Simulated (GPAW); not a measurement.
# Band structure of GaAs

GaAs (space group P6₃mc, No. 186), a = 3.994 Å and c = 6.586 Å. These bands were computed with LDA in GPAW (a plane-wave cutoff of 450 eV). Dots are the computed points. Zero is the top of the valence band.

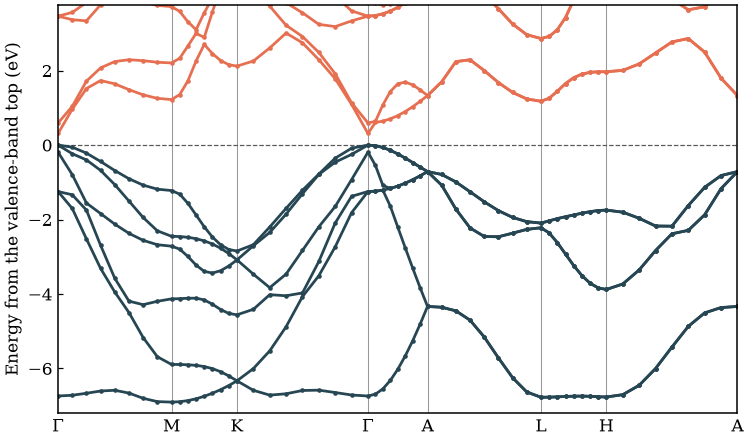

Both band edges lie at Γ on this path. The gap is 0.31 eV and direct on this path, to within 0.01 eV. The top valence bands (6 of them) reach down to −6.9 eV. LDA as a rule gives too small a gap, so the measured one is probably larger. The run leaves out spin–orbit coupling, which splits some of these bands by up to a few tenths of an eV.

```
point  highest filled (eV)  lowest empty (eV)  difference (eV)
    Γ                 0.00               0.31             0.31
    M                −1.22               1.22             2.44
    K                −2.85               2.12             4.97
    A                −0.71               1.33             2.04
    L                −2.10               1.18             3.27
    H                −1.75               1.97             3.72
```

Measured cost of this study's runs, whether or not they are used above (GPAW, LDA, GaAs, 4 atoms, cutoff 450 eV), all on 4 MPI ranks of Intel Xeon Platinum 8259CL at 2.50GHz (Skylake/Cascade Lake), shared host:

| run | k-mesh | wall time |
| --- | --- | --- |
| SCF | 6×6×4 | 8.3 s |
| bands | – | 11 s |

Each time is that of one step. Some steps read the files of earlier runs, which need not all be listed here.
